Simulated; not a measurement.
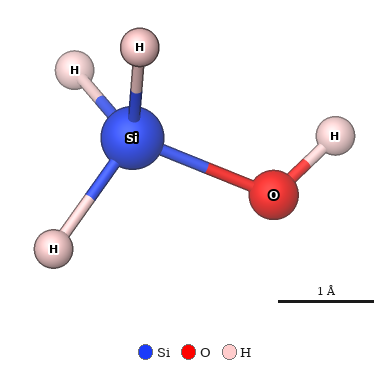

The structure as given in the input (ball-and-stick view, seen at a tilt).

SiH4O: geometry relaxation

SiH4O, computed with RKS PBE0-D4/def2-TZVP.

Figures and captions count atoms from 1; the log counts them from 0 in places.

Input:
```yaml
crystal:
  periodic: [false, false, false]
  atoms:
    - {symbol: Si, position_ang: [-1.513936, 0.906168, -0.091152]}
    - {symbol: O, position_ang: [-0.050281, 1.213360, 0.612221]}
    - {symbol: H, position_ang: [-2.165620, -0.298037, 0.488744]}
    - {symbol: H, position_ang: [-2.437046, 2.061376, 0.090441]}
    - {symbol: H, position_ang: [-1.243243, 0.700207, -1.530863]}
    - {symbol: H, position_ang: [-0.049465, 1.438819, 1.543045]}
basis:
  gaussian: {orbitals: def2-TZVP}
hamiltonian: {xc: pbe0, dispersion: d4}
relax: {f_tol: 0.005, max_steps: 200}
```

Hardware: 4 threads of AMD EPYC, 31 GiB of memory available, shared host.

Launched with:
```bash
dft run in.yaml --threads 4 --pin off --events-out ev --progress --plain --max-ram 9574MiB
```

What the program printed:
```
Functional definition: PBE0
  name "PBE0"
  cite "Adamo & Barone, J. Chem. Phys. 110, 6158 (1999) doi:10.1063/1.478522"
  cite "Perdew, Burke & Ernzerhof, Phys. Rev. Lett. 77, 3865 (1996) doi:10.1103/PhysRevLett.77.3865"
  parent pbe
  parameter a = 0.25
  parameter kappa = 0.804
  parameter beta = 0.06672455060314922
  exchange = (1 - a)*pbe_x(kappa = kappa, mu = beta*pi^2/3) + a*exact_x
  correlation = pbe_c(beta = beta)
595 factors; their error is unknown
mean field evaluation 1: about -9982.2191 eV, gradient 5.0e1 eV
mean field evaluation 2: about -9974.4687 eV, gradient 8.2e1 eV
mean field evaluation 4: about -9986.1913 eV, gradient 1.1e0 eV
mean field evaluation 8: about -9986.2320 eV, gradient 1.8e-1 eV
mean field -9986.23197999 eV, -366.9872563536 hartree, gradient 4.2e-5 eV, S^2 0.000000; 0 other end points of the search recorded, 0 dependent functions left out
the calculation of the forces begins
reference -9986.23200539 eV, -366.9872572869 hartree; 13, 13 occupied and 79, 79 virtual orbitals, 595 factors
relax step   1: F+E_penalty+E_count = -9986.28496351 eV  Δ(F+E_penalty+E_count) = +0.000e0 eV  max|allowed force component| = 1.501e-1 eV/Å  Δτ_max = 0.0000 Å  (22 SCF iters, accepted)
these checks for a lower state are left out or cut short: starts, cluster_reference, orbital_swaps, neighbouring_geometries, increment
595 factors; their error is unknown
mean field evaluation 16: about -9986.1945 eV, gradient 4.7e-1 eV
mean field -9986.23283971 eV, -366.9872879476 hartree, gradient 8.5e-6 eV, S^2 0.000000; 0 other end points of the search recorded, 0 dependent functions left out
the calculation of the forces begins
reference -9986.23286511 eV, -366.9872888811 hartree; 13, 13 occupied and 79, 79 virtual orbitals, 595 factors
relax step   2: F+E_penalty+E_count = -9986.28582618 eV  Δ(F+E_penalty+E_count) = -8.627e-4 eV  max|allowed force component| = 8.775e-2 eV/Å  Δτ_max = 0.0091 Å  (28 SCF iters, accepted)
these checks for a lower state are left out or cut short: starts, cluster_reference, orbital_swaps, neighbouring_geometries, increment
595 factors; their error is unknown
mean field -9986.23302880 eV, -366.9872948966 hartree, gradient 8.5e-6 eV, S^2 0.000000; 0 other end points of the search recorded, 0 dependent functions left out
the calculation of the forces begins
reference -9986.23305419 eV, -366.9872958297 hartree; 13, 13 occupied and 79, 79 virtual orbitals, 595 factors
relax step   3: F+E_penalty+E_count = -9986.28602369 eV  Δ(F+E_penalty+E_count) = -1.975e-4 eV  max|allowed force component| = 4.319e-2 eV/Å  Δτ_max = 0.0035 Å  (29 SCF iters, accepted)
these checks for a lower state are left out or cut short: starts, cluster_reference, orbital_swaps, neighbouring_geometries, increment
595 factors; their error is unknown
mean field evaluation 32: about -9986.2332 eV, gradient 1.8e-1 eV
mean field -9986.23318362 eV, -366.9873005859 hartree, gradient 8.3e-6 eV, S^2 0.000000; 0 other end points of the search recorded, 0 dependent functions left out
the calculation of the forces begins
reference -9986.23320899 eV, -366.9873015186 hartree; 13, 13 occupied and 79, 79 virtual orbitals, 595 factors
relax step   4: F+E_penalty+E_count = -9986.28618010 eV  Δ(F+E_penalty+E_count) = -1.564e-4 eV  max|allowed force component| = 6.390e-2 eV/Å  Δτ_max = 0.0179 Å  (27 SCF iters, accepted)
these checks for a lower state are left out or cut short: starts, cluster_reference, orbital_swaps, neighbouring_geometries, increment
595 factors; their error is unknown
mean field -9986.23328513 eV, -366.9873043165 hartree, gradient 8.4e-6 eV, S^2 0.000000; 0 other end points of the search recorded, 0 dependent functions left out
the calculation of the forces begins
reference -9986.23331052 eV, -366.9873052494 hartree; 13, 13 occupied and 79, 79 virtual orbitals, 595 factors
relax step   5: F+E_penalty+E_count = -9986.28628385 eV  Δ(F+E_penalty+E_count) = -1.038e-4 eV  max|allowed force component| = 4.547e-3 eV/Å  Δτ_max = 0.0095 Å  (28 SCF iters, accepted)
```

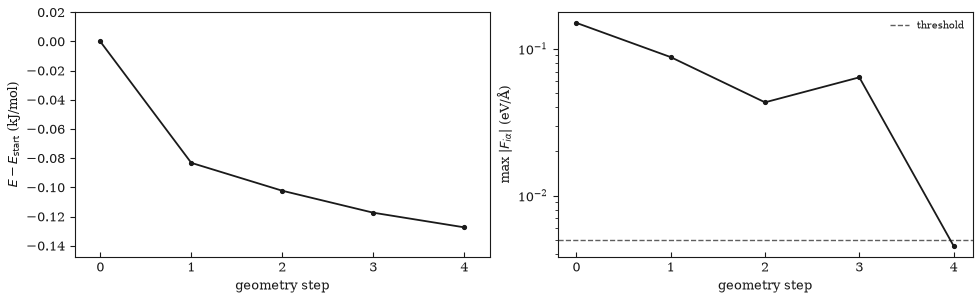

Progress of the relaxation, step by step (the first geometry is step 0 here and step 1 in the log).

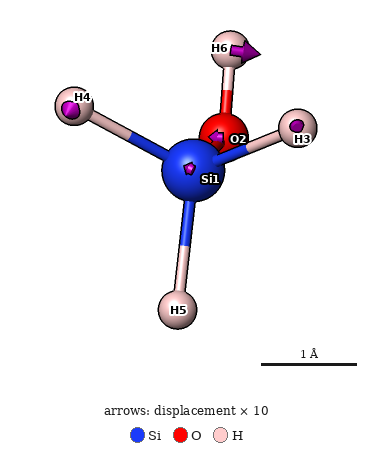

The starting structure with the displacements as pink arrows, magnified 10 times (ball-and-stick view, seen at an oblique angle). The two geometries are laid on each other by the best rigid fit. Over 4 geometry steps the energy falls by 0.13 kJ/mol. Largest force component: 0.15 eV/Å at the start, 0.0045 eV/Å at the end. H6 moves most after the best rigid fit: 0.033 Å. Largest moves by element: H 0.033 Å, O 0.017 Å, Si 0.013 Å. Distances before and after: Si1–O2 1.653 → 1.648 Å. (Atoms are counted from 1 in the order of the input.)

```
595 factors; their error is unknown
mean field -9986.23328513 eV, -366.9873043165 hartree, gradient 4.4e-5 eV, S^2 0.000000; 1 other end points of the search recorded, 0 dependent functions left out
the calculation of the forces begins
reference -9986.23331052 eV, -366.9873052494 hartree; 13, 13 occupied and 79, 79 virtual orbitals, 595 factors
Total energy: -9986.28630924 eV, -366.9892529166 hartree
Atom 0 at    -1.515050     0.918481    -0.088913 Å, force     0.000222     0.000565     0.000053 eV/Å
Atom 1 at    -0.054691     1.229389     0.608221 Å, force     0.000672     0.001371     0.003981 eV/Å
Atom 2 at    -2.157763    -0.290425     0.496155 Å, force     0.000079    -0.000491     0.000976 eV/Å
Atom 3 at    -2.456012     2.060761     0.074457 Å, force    -0.000597     0.000657     0.000098 eV/Å
Atom 4 at    -1.239637     0.695252    -1.526265 Å, force     0.000516    -0.000238    -0.000561 eV/Å
Atom 5 at    -0.036438     1.408435     1.548781 Å, force    -0.000891    -0.001863    -0.004547 eV/Å
Dipole moment:    -0.100866     0.036681     0.261234 e Å
```

Trajectory as extended XYZ (Å, eV, eV/Å), 5 frames, from step=1 to step=5:
```
6
Properties=species:S:1:pos:R:3:forces:R:3 step=1 energy=-9986.28496
Si   -1.5139    0.9062   -0.0912    0.1129   0.1501   0.0968
O    -0.0503    1.2134    0.6122   -0.1039  -0.0570  -0.0627
H    -2.1656   -0.2980    0.4887   -0.0035  -0.0325  -0.0040
H    -2.4370    2.0614    0.0904   -0.0233  -0.0283  -0.0186
H    -1.2432    0.7002   -1.5309    0.0082  -0.0270  -0.0110
H    -0.0495    1.4388    1.5430    0.0095  -0.0054  -0.0005
6
Properties=species:S:1:pos:R:3:forces:R:3 step=2 energy=-9986.28583
Si   -1.5146    0.9135   -0.0885    0.0788   0.0197   0.0281
O    -0.0495    1.2121    0.6117   -0.0877  -0.0092  -0.0278
H    -2.1630   -0.2969    0.4851   -0.0089  -0.0034   0.0132
H    -2.4456    2.0627    0.0877    0.0005  -0.0100  -0.0065
H    -1.2418    0.6956   -1.5268    0.0018   0.0078  -0.0082
H    -0.0450    1.4348    1.5432    0.0155  -0.0050   0.0012
6
Properties=species:S:1:pos:R:3:forces:R:3 step=3 energy=-9986.28602
Si   -1.5140    0.9142   -0.0882    0.0291  -0.0026   0.0002
O    -0.0505    1.2133    0.6107   -0.0432   0.0037   0.0000
H    -2.1629   -0.2955    0.4880   -0.0015   0.0014   0.0041
H    -2.4474    2.0613    0.0854   -0.0005   0.0005  -0.0022
H    -1.2408    0.6972   -1.5269   -0.0007   0.0022  -0.0007
H    -0.0442    1.4314    1.5434    0.0168  -0.0052  -0.0013
6
Properties=species:S:1:pos:R:3:forces:R:3 step=4 energy=-9986.28618
Si   -1.5154    0.9168   -0.0886    0.0025   0.0022   0.0144
O    -0.0552    1.2238    0.6108    0.0016  -0.0103  -0.0639
H    -2.1614   -0.2927    0.4921    0.0032   0.0035   0.0004
H    -2.4547    2.0605    0.0771    0.0028  -0.0021  -0.0013
H    -1.2392    0.6961   -1.5262    0.0021   0.0009   0.0015
H    -0.0336    1.4174    1.5472   -0.0122   0.0057   0.0489
6
Properties=species:S:1:pos:R:3:forces:R:3 step=5 energy=-9986.28628
Si   -1.5151    0.9185   -0.0889    0.0002   0.0006   0.0001
O    -0.0547    1.2294    0.6082    0.0007   0.0014   0.0040
H    -2.1578   -0.2904    0.4962    0.0001  -0.0005   0.0010
H    -2.4560    2.0608    0.0745   -0.0006   0.0007   0.0001
H    -1.2396    0.6953   -1.5263    0.0005  -0.0002  -0.0006
H    -0.0364    1.4084    1.5488   -0.0009  -0.0019  -0.0045
```

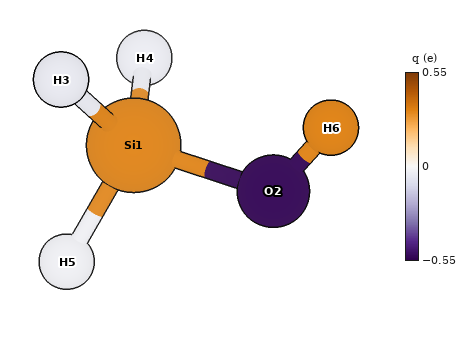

Mulliken charges, as the colour of each atom (ball-and-stick view, seen at a tilt; atoms are numbered from 1 in the order of the input; Mulliken charges depend strongly on the basis). By element: Si +0.33, O −0.53 and H −0.05 to +0.32 e.

Key numbers:

| quantity | value |
| --- | --- |
| outcome | converged |
| total energy | −9986.2863 eV |
| mean-field energy | −9986.2333 eV |
| dispersion energy | −0.0530 eV |
| SCF solution under orbital rotations | stable |
| largest force (length of the vector) at the end | 0.005 eV/Å |
| dipole moment | 1.36 D |
| wall time | 6 s (CPU time 20 s) |
| peak memory | 0.44 GiB |
